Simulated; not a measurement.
**Nb_C in C (Fd-3m), charge +1**

Aim: the structure, spin and electronic states of Nb_C in C (Fd-3m) with charge +1. The model is a cell of 128 host atoms with 1 C taken out and 1 Nb put in.

Main program and level: unnamed code; plane-wave PAW DFT, PBEsol; relaxation and single points of a defect supercell at fixed charge in a uniform background.

## 1. Set-up

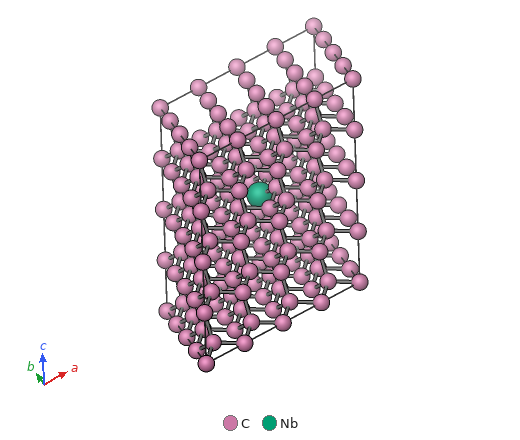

Start, viewed slightly off an axis; carbon pink, niobium teal. Bonds to atoms that aren't drawn are left out. Some periodic images of atoms are drawn too.

The cell holds 128 atoms: 127 C and 1 Nb. Cell: a = 10.052 Å, b = 10.052 Å, c = 10.052 Å, α = 60.0°, β = 60.0°, γ = 60.0°. It derives from C (space group Fd-3m). Nearest the centre at fractional (0.500, 0.500, 0.500): Nb85 at 0.00 Å, C86 at 1.54 Å, C54 at 1.54 Å, C78 at 1.54 Å, C84 at 1.54 Å, C53 at 2.51 Å, C55 at 2.51 Å, C83 at 2.51 Å. The cell carries charge +1.

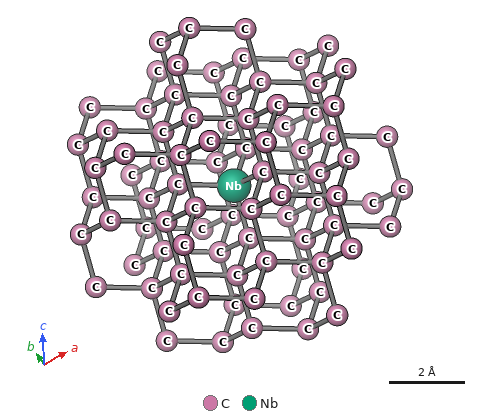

The atoms within 5 Å of the centre.

The host's dielectric constants go in as inputs: 5.87 for the electrons alone, 5.87 with the ions, from a response run on this crystal (DFPT, PBEsol) at that run's own cell.

The cell's shortest repeat is 10.1 Å.

The total moment is held at 2 μB.

## 2. Geometry, PBEsol

Each atom starts 0.05 Å or so off its site in a random direction: a symmetric start keeps its symmetry, and would miss off-centre moves and Jahn–Teller distortions. Forces are taken at one point at (¼, ¼, ¼). The cell holds 1 electron fewer than the neutral one, with a uniform background that keeps it neutral on the whole. The moment is locked at 2 μB to get this spin state; other moments, where tried, are runs of their own.

Contents of qp1_M2.relax/input.yaml:

```yaml
crystal:
  lattice:
    - [0.0, 7.10752372, 7.10752372]
    - [7.10752372, 0.0, 7.10752372]
    - [7.10752372, 7.10752372, 0.0]
  atoms:
    - { symbol: C, position: [0.0, 0.0, 0.0] }
    - { symbol: C, position: [0.0625, 0.0625, 0.0625] }
[... 19 atom lines left out ...]
    - { symbol: C, position: [0.0625, 0.5625, 0.5625] }
[... 1 atom line left out ...]
    - { symbol: C, position: [0.0625, 0.5625, 0.8125] }
[... 21 atom lines left out ...]
    - { symbol: C, position: [0.3125, 0.3125, 0.5625] }
    - { symbol: C, position: [0.25, 0.25, 0.75] }
    - { symbol: C, position: [0.3125, 0.3125, 0.8125] }
[... 3 atom lines left out ...]
    - { symbol: C, position: [0.3125, 0.5625, 0.3125] }
    - { symbol: C, position: [0.25, 0.5, 0.5] }
    - { symbol: C, position: [0.3125, 0.5625, 0.5625] }
    - { symbol: C, position: [0.25, 0.5, 0.75] }
    - { symbol: C, position: [0.3125, 0.5625, 0.8125] }
[... 2 atom lines left out ...]
    - { symbol: C, position: [0.25, 0.75, 0.25] }
    - { symbol: C, position: [0.3125, 0.8125, 0.3125] }
    - { symbol: C, position: [0.25, 0.75, 0.5] }
    - { symbol: C, position: [0.3125, 0.8125, 0.5625] }
    - { symbol: C, position: [0.25, 0.75, 0.75] }
[... 6 atom lines left out ...]
    - { symbol: C, position: [0.5625, 0.0625, 0.5625] }
[... 1 atom line left out ...]
    - { symbol: C, position: [0.5625, 0.0625, 0.8125] }
[... 3 atom lines left out ...]
    - { symbol: C, position: [0.5625, 0.3125, 0.3125] }
    - { symbol: C, position: [0.5, 0.25, 0.5] }
    - { symbol: C, position: [0.5625, 0.3125, 0.5625] }
    - { symbol: C, position: [0.5, 0.25, 0.75] }
    - { symbol: C, position: [0.5625, 0.3125, 0.8125] }
[... 1 atom line left out ...]
    - { symbol: C, position: [0.5625, 0.5625, 0.0625] }
    - { symbol: C, position: [0.5, 0.5, 0.25] }
    - { symbol: C, position: [0.5625, 0.5625, 0.3125] }
    - { symbol: Nb, position: [0.5, 0.5, 0.5] }
    - { symbol: C, position: [0.5625, 0.5625, 0.5625] }
    - { symbol: C, position: [0.5, 0.5, 0.75] }
    - { symbol: C, position: [0.5625, 0.5625, 0.8125] }
[... 1 atom line left out ...]
    - { symbol: C, position: [0.5625, 0.8125, 0.0625] }
    - { symbol: C, position: [0.5, 0.75, 0.25] }
    - { symbol: C, position: [0.5625, 0.8125, 0.3125] }
    - { symbol: C, position: [0.5, 0.75, 0.5] }
    - { symbol: C, position: [0.5625, 0.8125, 0.5625] }
[... 7 atom lines left out ...]
    - { symbol: C, position: [0.8125, 0.0625, 0.5625] }
[... 4 atom lines left out ...]
    - { symbol: C, position: [0.75, 0.25, 0.25] }
    - { symbol: C, position: [0.8125, 0.3125, 0.3125] }
    - { symbol: C, position: [0.75, 0.25, 0.5] }
    - { symbol: C, position: [0.8125, 0.3125, 0.5625] }
    - { symbol: C, position: [0.75, 0.25, 0.75] }
[... 2 atom lines left out ...]
    - { symbol: C, position: [0.8125, 0.5625, 0.0625] }
    - { symbol: C, position: [0.75, 0.5, 0.25] }
    - { symbol: C, position: [0.8125, 0.5625, 0.3125] }
    - { symbol: C, position: [0.75, 0.5, 0.5] }
[... 5 atom lines left out ...]
    - { symbol: C, position: [0.75, 0.75, 0.25] }
[... 4 atom lines left out ...]
    - { symbol: C, position: [0.8125, 0.8125, 0.8125] }
  host:
    repeats: [4, 4, 4]
    atoms:
      - { symbol: C, position: [0.0, 0.0, 0.0] }
      - { symbol: C, position: [0.25, 0.25, 0.25] }
total_charge: 1
basis:
  ecutwfc: 420
  xc_grid: 2
hamiltonian:
  xc: pbesol
  pseudopotentials: { kind: paw, paw: { folder: soft_1 }, xc_functional: pbe }
kpoints:
  mp_grid: { grid: [1, 1, 1], shift: [0.25, 0.25, 0.25] }
magnetization:
  spin_polarized: true
  initial_magnetization: 2
  spin_locking: { lock_magnetization: hard }
scf:
  occupations: { method: fixed }
  max_iter: 60
output:
  forces: true
  charged_corrections:
    epsilon: 5.87
    static_epsilon: 5.87
    defect_position: [0.5, 0.5, 0.5]
relax:
  f_tol: 0.02
  max_steps: 80
  random_displacement: { amplitude: 0.05, seed: 8264 }
checkpoint:
  write: "../qp1_M2.relax.run"
  compress: false
  write_wavefunctions: true
  write_every: 100000
```

The run is started by

```sh
> dft run input.yaml --threads 4 --pin off --max-ram 15073MiB --backend cpu --events-out ev --progress --plain --runs-dir out
```

Numbers of over 12 decimals in the logs are rounded to 6 here.

Log:

```text
[... repeated set-up lines and file paths are left out, and long positions are rounded to six places ...]
Engine: dft, x86_64-unknown-linux-gnu
Pseudopotentials: kind: paw
Pseudopotential: C, paw, valence charge 4, recommended cutoff 420 eV (normal), soft_1/C.paw
Pseudopotential: Nb, paw, valence charge 13, recommended cutoff 420 eV (normal), soft_1/Nb.paw
Functional definition: PBEsol
  exchange = pbesol_x
  correlation = pbesol_c
Crystal: 128 atoms, lattice volume = 718.100 Å³
Basis set: ecut = 420 eV, 14163 PW (Γ), exchange–correlation on 144×144×144 points (8 copies of the dense FFT grid, shifted against one another)
Bands: 389, of which v1, the nominal top of the filled ones, is band 260 counted from 1 (259 counted from 0)
Symmetry: 1 space group operations
k-points: 1
Non-local potential: C, projectors of the file, l = 0: 2, l = 1: 2, l = 2: 1
Non-local potential: Nb, projectors of the file, l = 0: 3, l = 1: 2, l = 2: 2, l = 3: 1
PAW form: soft (Blöchl's): semilocal exchange-correlation on the pseudo side does not see the compensation charge
PAW frozen core: C, regenerated for the run's functional, and the local potential with it (the file was generated under x = pbe(κ = 0.804, μ = 0.219515), c = pbe(β = 0.066725))
PAW frozen core: Nb, regenerated for the run's functional, and the local potential with it (the file was generated under x = pbe(κ = 0.804, μ = 0.219515), c = pbe(β = 0.066725))
PAW one-centre angular grid: C, 110 points (default); XC on 64 Gauss nodes
PAW one-centre angular grid: Nb, 590 points (default); XC on 64 Gauss nodes
Initial density: superposition of atomic densities (chi_scale 0.1, normalization cell, long waves kept (reshape's long-wave potential 0.31 eV rms))
Starting moments: Σ|m| = 2 μB on 128 of 128 sites
Initial wavefunctions: pseudopotential atomic-orbital guess
Functional: x = pbesol(κ = 0.804, μ = 0.123457), c = pbesol(β = 0.046)
SCF iter   1: F=—  HF=-35850.833773 eV  |F-HF|=—  |Δ(HF+E_count)|=         —  Δρ=7.65e-2 (↑7.65e-2 ↓7.56e-2)  dr2=2.34e2  dr2_m=1.89e-2  M=2.000 μB ∫|m|=2.000 μB  β_m=0.30  ethr=3.10e-3  ⟨swp⟩=5.0  Hψ=2630  notcnv=0  defer=252
preconditioner: auto → Resta (q_TF=auto, 2.585 Å⁻¹)  ε∞=4.4  [insulator: Δε(μ)=0.029 eV  Ē_g=17.076 eV  n_scr=180 (ndim 8)  ℏωp=31.4 eV  f_vac=0.000  ε∞_Penn≈4.4]
spin=Collinear: Resta preconditioning applied to the charge; magnetization (m = ρ↑ − ρ↓) channel mixes plain (no charge-response kernel on spin).
SCF iter   2: F=—  HF=-35817.105835 eV  |F-HF|=—  |Δ(HF+E_count)|=    3.37e1  Δρ=5.32e-2 (↑5.32e-2 ↓5.28e-2)  dr2=6.13e1  dr2_m=1.34e-1  M=2.000 μB ∫|m|=2.016 μB  β_m=0.47  ethr=3.10e-3  ⟨swp⟩=3.5  Hψ=1329  notcnv=0  defer=253
SCF iter   3: F=—  HF=-35798.316508 eV  |F-HF|=—  |Δ(HF+E_count)|=    1.88e1  Δρ=2.23e-2 (↑2.23e-2 ↓2.13e-2)  dr2=1.25e1  dr2_m=5.01e-2  M=2.000 μB ∫|m|=2.032 μB  β_m=0.55  ethr=3.10e-3  ⟨swp⟩=2.0  Hψ=1322  notcnv=0  defer=250
SCF iter   4: F=—  HF=-35794.567698 eV  |F-HF|=—  |Δ(HF+E_count)|=    3.75e0  Δρ=8.48e-3 (↑8.48e-3 ↓8.27e-3)  dr2=9.25e-1  dr2_m=1.62e-1  M=2.000 μB ∫|m|=2.060 μB  β_m=0.60  ethr=2.41e-3  ⟨swp⟩=4.0  Hψ=1190  notcnv=0  defer=251
SCF iter   5: F=—  HF=-35794.556262 eV  |F-HF|=—  |Δ(HF+E_count)|=   1.14e-2  Δρ=3.47e-3 (↑3.47e-3 ↓2.67e-3)  dr2=1.50e-1  dr2_m=1.66e-2  M=2.000 μB ∫|m|=2.035 μB  β_m=0.61  ethr=1.78e-4  ⟨swp⟩=2.5  Hψ=1320  notcnv=0  defer=254
SCF iter   6: F=—  HF=-35794.582158 eV  |F-HF|=—  |Δ(HF+E_count)|=   2.59e-2  Δρ=1.78e-3 (↑1.43e-3 ↓1.78e-3)  dr2=3.12e-2  dr2_m=6.75e-3  M=2.000 μB ∫|m|=2.041 μB  β_m=0.80  ethr=2.88e-5  ⟨swp⟩=3.0  Hψ=1058  notcnv=0  defer=254
SCF iter   7: F=—  HF=-35794.592729 eV  |F-HF|=—  |Δ(HF+E_count)|=   1.06e-2  Δρ=6.47e-4 (↑6.47e-4 ↓5.72e-4)  dr2=6.97e-3  dr2_m=5.38e-4  M=2.000 μB ∫|m|=2.046 μB  β_m=0.70  ethr=6.00e-6  ⟨swp⟩=3.0  Hψ=1062  notcnv=0  defer=254
SCF iter   8: F=—  HF=-35794.592868 eV  |F-HF|=—  |Δ(HF+E_count)|=   1.39e-4  Δρ=1.79e-4 (↑1.79e-4 ↓1.60e-4)  dr2=4.60e-4  dr2_m=4.05e-5  M=2.000 μB ∫|m|=2.048 μB  β_m=0.74  ethr=1.34e-6  ⟨swp⟩=2.0  Hψ=1300  notcnv=0  defer=254
SCF iter   9: F=—  HF=-35794.592988 eV  |F-HF|=—  |Δ(HF+E_count)|=   1.20e-4  Δρ=1.03e-4 (↑7.31e-5 ↓1.03e-4)  dr2=1.18e-4  dr2_m=1.92e-5  M=2.000 μB ∫|m|=2.049 μB  β_m=0.87  ethr=8.85e-8  ⟨swp⟩=2.0  Hψ=1051  notcnv=0  defer=254
SCF iter  10: F=—  HF=-35794.592999 eV  |F-HF|=—  |Δ(HF+E_count)|=   1.09e-5  Δρ=3.58e-5 (↑3.58e-5 ↓1.65e-5)  dr2=1.28e-5  dr2_m=1.81e-6  M=2.000 μB ∫|m|=2.049 μB  β_m=0.78  ethr=2.27e-8  ⟨swp⟩=2.0  Hψ=1051  notcnv=0  defer=254
SCF iter  11: F=—  HF=-35794.592999 eV  |F-HF|=—  |Δ(HF+E_count)|=   1.11e-7  Δρ=2.20e-5 (↑2.20e-5 ↓1.58e-5)  dr2=7.37e-6  dr2_m=1.09e-6  M=2.000 μB ∫|m|=2.049 μB  β_m=0.66  ethr=1.92e-9  ⟨swp⟩=4.0  Hψ=1841  notcnv=0
SCF iter  12: F=—  HF=-35794.592998 eV  |F-HF|=—  |Δ(HF+E_count)|=   4.55e-7  Δρ=6.00e-6 (↑6.00e-6 ↓5.30e-6)  dr2=5.54e-7  dr2_m=9.54e-8  M=2.000 μB ∫|m|=2.049 μB  β_m=0.76  ethr=1.42e-9  ⟨swp⟩=3.0  Hψ=1575  notcnv=0
SCF iter  13: F=-35794.592998 eV  HF=-35794.592998 eV  |F-HF|=6.01e-8  |Δ(HF+E_count)|=  7.42e-10  Δρ=3.02e-6 (↑3.02e-6 ↓1.68e-6)  dr2=9.56e-8  dr2_m=1.98e-8  M=2.000 μB ∫|m|=2.049 μB  ethr=1.07e-10  ⟨swp⟩=2.0  Hψ=1306  notcnv=0
SCF 1 converged in 13 iterations: F = -35794.592998 eV  dr2 = 9.56e-8
  greatest PAW one-centre occupation: 0.998 electrons in one spin orbital (limit 2), on the Nb atom at site 84 (counted from 0), in its partial waves of l = 0
relax step   1: F+E_penalty+E_count = -35794.59299822 eV  Δ(F+E_penalty+E_count) = +0.000e0 eV  max|allowed force component| = 1.921e1 eV/Å  Δτ_max = 0.0000 Å  (13 SCF iters, dr2 threshold 1.00e-5 eV, accepted)
[... the SCF cycles and remarks between the steps are left out from here to the last step ...]
relax step   2: F+E_penalty+E_count = -35813.55043938 eV  Δ(F+E_penalty+E_count) = -1.896e1 eV  max|allowed force component| = 8.138e0 eV/Å  Δτ_max = 0.1974 Å  (8 SCF iters, dr2 threshold 1.00e-4 eV, accepted)
relax step   3: F+E_penalty+E_count = -35818.95229456 eV  Δ(F+E_penalty+E_count) = -5.402e0 eV  max|allowed force component| = 6.611e-1 eV/Å  Δτ_max = 0.2000 Å  (8 SCF iters, dr2 threshold 1.00e-4 eV, accepted)
relax step   4: F+E_penalty+E_count = -35818.44987862 eV  Δ(F+E_penalty+E_count) = +5.024e-1 eV  max|allowed force component| = 1.752e0 eV/Å  Δτ_max = 0.1398 Å  (7 SCF iters, dr2 threshold 2.73e-5 eV, rejected (line search))
relax step   5: F+E_penalty+E_count = -35819.04600004 eV  Δ(F+E_penalty+E_count) = -9.371e-2 eV  max|allowed force component| = 4.189e-1 eV/Å  Δτ_max = 0.0549 Å  (11 SCF iters, accepted)
[...]
relax step  19: F+E_penalty+E_count = -35819.10073153 eV  Δ(F+E_penalty+E_count) = -2.102e-4 eV  max|allowed force component| = 2.102e-2 eV/Å  Δτ_max = 0.0038 Å  (9 SCF iters, accepted)
relax step  20: F+E_penalty+E_count = -35819.10057361 eV  Δ(F+E_penalty+E_count) = +1.579e-4 eV  max|allowed force component| = 5.247e-2 eV/Å  Δτ_max = 0.0176 Å  (9 SCF iters, rejected (line search))
relax step  21: F+E_penalty+E_count = -35819.10099526 eV  Δ(F+E_penalty+E_count) = -2.637e-4 eV  max|allowed force component| = 3.304e-2 eV/Å  Δτ_max = 0.0074 Å  (8 SCF iters, accepted)
relax step  22: F+E_penalty+E_count = -35819.10090601 eV  Δ(F+E_penalty+E_count) = +8.925e-5 eV  max|allowed force component| = 4.703e-2 eV/Å  Δτ_max = 0.0080 Å  (7 SCF iters, dr2 threshold 5.28e-7 eV, rejected (line search))
SCF iter   1: F=—  HF=-35819.101890 eV  |F-HF|=—  |Δ(HF+E_count)|=         —  Δρ=2.26e-4 (↑2.15e-4 ↓2.26e-4)  dr2=7.01e-4  dr2_m=7.12e-5  M=2.000 μB ∫|m|=2.079 μB  β_m=0.30  ethr=1.27e-6  ⟨swp⟩=5.0  Hψ=1471  notcnv=0  defer=254
SCF iter   2: F=—  HF=-35819.101810 eV  |F-HF|=—  |Δ(HF+E_count)|=   7.99e-5  Δρ=1.68e-4 (↑1.68e-4 ↓1.54e-4)  dr2=2.70e-4  dr2_m=4.77e-5  M=2.000 μB ∫|m|=2.079 μB  β_m=0.59  ethr=1.35e-7  ⟨swp⟩=2.0  Hψ=1066  notcnv=0  defer=248
SCF iter   3: F=—  HF=-35819.101790 eV  |F-HF|=—  |Δ(HF+E_count)|=   1.98e-5  Δρ=6.95e-5 (↑6.95e-5 ↓3.97e-5)  dr2=3.11e-5  dr2_m=9.62e-6  M=2.000 μB ∫|m|=2.079 μB  β_m=0.69  ethr=5.18e-8  ⟨swp⟩=2.0  Hψ=1056  notcnv=0  defer=242
SCF iter   4: F=—  HF=-35819.101084 eV  |F-HF|=—  |Δ(HF+E_count)|=   7.06e-4  Δρ=3.68e-5 (↑3.68e-5 ↓8.99e-6)  dr2=7.23e-6  dr2_m=2.35e-6  M=2.000 μB ∫|m|=2.079 μB  β_m=0.84  ethr=5.98e-9  ⟨swp⟩=2.5  Hψ=1057  notcnv=0  defer=242
SCF iter   5: F=—  HF=-35819.101086 eV  |F-HF|=—  |Δ(HF+E_count)|=   1.60e-6  Δρ=9.00e-6 (↑9.00e-6 ↓5.77e-6)  dr2=1.01e-6  dr2_m=1.36e-7  M=2.000 μB ∫|m|=2.079 μB  β_m=0.87  ethr=1.39e-9  ⟨swp⟩=2.5  Hψ=1057  notcnv=0  defer=242
iter 6 did not close the SCF: its close was put off for a magnetic moment that had not settled (scf_convergence_deferred on its scf_iter line)
SCF iter   6: F=-35819.101086 eV  HF=-35819.101086 eV  |F-HF|=6.87e-8  |Δ(HF+E_count)|=   4.88e-8  Δρ=1.71e-6 (↑1.39e-6 ↓1.71e-6)  dr2=8.95e-8  dr2_m=3.22e-9  M=2.000 μB ∫|m|=2.079 μB  β_m=0.83  ethr=1.92e-11  ⟨swp⟩=3.0  Hψ=2427  notcnv=0
iter 7 did not close the SCF: its close was put off for a magnetic moment that had not settled (scf_convergence_deferred on its scf_iter line)
SCF iter   7: F=-35819.101086 eV  HF=-35819.101086 eV  |F-HF|=1.14e-8  |Δ(HF+E_count)|=   7.07e-9  Δρ=7.51e-7 (↑7.25e-7 ↓7.51e-7)  dr2=1.56e-8  dr2_m=1.41e-9  M=2.000 μB ∫|m|=2.079 μB  β_m=0.79  ethr=1.72e-11  ⟨swp⟩=2.0  Hψ=1872  notcnv=0
SCF iter   8: F=-35819.101086 eV  HF=-35819.101086 eV  |F-HF|=8.00e-11  |Δ(HF+E_count)|=  4.87e-10  Δρ=2.54e-7 (↑2.54e-7 ↓1.92e-7)  dr2=5.46e-10  dr2_m=1.61e-10  M=2.000 μB ∫|m|=2.079 μB  ethr=3.00e-12  ⟨swp⟩=1.0  Hψ=1842  notcnv=0
SCF 23 converged in 8 iterations: F = -35819.101086 eV  dr2 = 5.46e-10
relax step  23: F+E_penalty+E_count = -35819.10108587 eV  Δ(F+E_penalty+E_count) = -9.061e-5 eV  max|allowed force component| = 1.192e-2 eV/Å  Δτ_max = 0.0040 Å  (8 SCF iters, accepted)
NSCF: frozen V_eff on 1 k-points
the band table was solved once a step of the walk had ended and its energy, with any forces and stress, was formed, with the checks that follow a solve (3712 applications of the Hamiltonian). They found nothing against the state; [...]
SCF converged after 8 iterations
Stability checked in part: among states of this total moment the steps that led to this state did not find it unstable. No probe was made; neither looks for a lower state of another moment (fixed_total_moment; see scf.lower_state_search)
Magnetization: 2.0000 μB (261.0000 up, 259.0000 down)
Absolute magnetization: 2.0818 μB (∫|ρ↑−ρ↓|, with the PAW one-centre terms)
Spin contamination: 0.0029 ħ² per cell (⟨S²⟩ above its minimum at these occupations)
Per-site moments (μB) at R_I (Å): [(0.000628302, 0.633727), (0.00271015, 0.633548), (0.000947149, 0.632797), [... 125 left out ...]
Free energy (F): -35819.101086 eV
Harris-Foulkes:  -35819.101086 eV  (|F-HF|=8.00e-11)
Internal energy: -35819.101086 eV  (E = F + TS)
E sigma→0 (E₀):  -35819.101086 eV
Fermi energy:    14.896141 (↑ 15.731517, ↓ 13.764925) eV
--- Per-component energies (eV) ---
  E_band       = 2317.171810
  E_kinetic    = 11857.249840
  E_local      = -7636.265841  (includes V_loc(G=0)·N_el)
  E_nonlocal   = 3022.754423
  E_hartree    = 1934.047145
  E_xc         = -6197.770886
  E_vxc        = -7675.071729  (∫ρ·V_xc dr)
  E_paw        = -15235.101925  (= ΣΔE_a)
  E_vpaw       = -1119.591944  (= ΣTr[D̂ρ^β])
  E_aug_tail   = 0.002636  (compensation charges beyond the density's cutoff)
  E_ewald      = -23566.884949
  E_core_change = 2.868471  (= ΣΔE_core)
  E_smearing   = -0.000000  (= −TS)
  E_closure    = 0.000000  (closes the sum)
  E_deformation_potential = 22.292421  (in the stress; not in F)
  Σ components = -35819.101086   (vs F -35819.101086, Δ=0.00e0)
--- Forces (eV/Å), atoms counted from 1 ---
  atom   1  C     -0.00001974     0.00115381    -0.00018527
  atom   2  C      0.00018875    -0.00019590    -0.00023213
  [... 50 atoms left out ...]
  atom  53  C      0.00182796    -0.00112796    -0.00143309
  atom  54  C     -0.00979806     0.00489720     0.00725076
  atom  55  C     -0.00065944    -0.00015606    -0.00589249
  [... 5 atoms left out ...]
  atom  61  C     -0.00220550    -0.00405346    -0.00193889
  [... 16 atoms left out ...]
  atom  78  C      0.00040098    -0.00188339    -0.00612490
  atom  79  C      0.00183939    -0.00147490     0.00016155
  [... 4 atoms left out ...]
  atom  84  C      0.00640548    -0.00343497    -0.00527343
  atom  85  Nb    -0.01192361    -0.00153720    -0.00671836
  atom  86  C      0.00685297     0.00490526     0.00415946
  atom  87  C     -0.00105045     0.00186782    -0.00104117
  [... 41 atoms left out ...]
  max |Σ_I F_I| component: 1.58e-5 eV/Å
--- Charged-cell corrections in eV (Makov–Payne, q = +1.000 e, ε = 5.870) ---
  F (periodic)     = -35819.101086  (uncorrected; the corrections below are reported, never added to it)
  E_corr1          = +0.395605  (monopole, q²α_M/2εL)
  F Makov-Payne    = -35818.705481  (F + E_corr1; no measured alignment; for a localised charge, not one spread in a band: unchecked)
  no potential alignment in this run, which stands beside a crystal: run the host's input off dft write-host-input, and read the two finished runs by dft place-levels (neither reads a slab, a wire or a sheet, whose cell leaves a vacuum)
--- Band table (eV) ---
  k-point 0 ↑: bands = ["-39.6690", "-16.8073", "-16.3130", "-16.2894", [... 381 left out ...] "24.7416", "24.7716", "24.8164", "24.8187"]
  k-point 0 ↓: bands = ["-39.1090", "-16.3974", "-15.6986", "-15.4425", [... 381 left out ...] "24.7591", "24.7871", "24.8293", "24.8369"]
--- Relaxed structure (23 steps of the walk, 17 accepted, 0 SCFs on fresh bases) ---
  F+E_penalty+E_count = -35819.10108587 eV   max|allowed force component| = 1.192e-2 eV/Å
  atoms:
    - { symbol: C, position: [0.000643, -0.000179, 5.503646433691796e-5] }
    - { symbol: C, position: [0.063149, 0.062232, 0.062564] }
    [... 50 atoms left out ...]
    - { symbol: C, position: [0.243199, 0.500002, 0.503693] }
    - { symbol: C, position: [0.258704, 0.580930, 0.586513] }
    - { symbol: C, position: [0.241793, 0.500429, 0.759106] }
    [... 5 atoms left out ...]
    - { symbol: C, position: [0.243309, 0.755265, 0.502867] }
    [... 16 atoms left out ...]
    - { symbol: C, position: [0.576883, 0.275106, 0.576017] }
    - { symbol: C, position: [0.501560, 0.244148, 0.754112] }
    [... 4 atoms left out ...]
    - { symbol: C, position: [0.587085, 0.580616, 0.258521] }
    - { symbol: Nb, position: [0.482909, 0.505168, 0.482771] }
    - { symbol: C, position: [0.570679, 0.570691, 0.570098] }
    - { symbol: C, position: [0.500739, 0.500392, 0.751932] }
    [... 41 atoms left out ...]
```

Wall time 8.5 min (4 threads of Intel Xeon 6975P-C (Granite Rapids), shared host); peak memory 3.4 GiB.

(Continued in part 2 of 2.)

[Logs are printed without paths, hosts, clocks, repeated set-up lines and the standing remarks that a program may print on its own settings, such as how far it seeks lower states.]

[Hosts, paths, dates, database ids (printed as entryN), source tags and the programs' standing remarks are cut or masked in the printed files.]

[A defect's name tells the site on which it was built; relaxed atoms can leave that site.]

[For some hosts the program warned that the k-mesh of the response run may be too coarse for force constants and the static dielectric constant; such warnings are not shown here.]
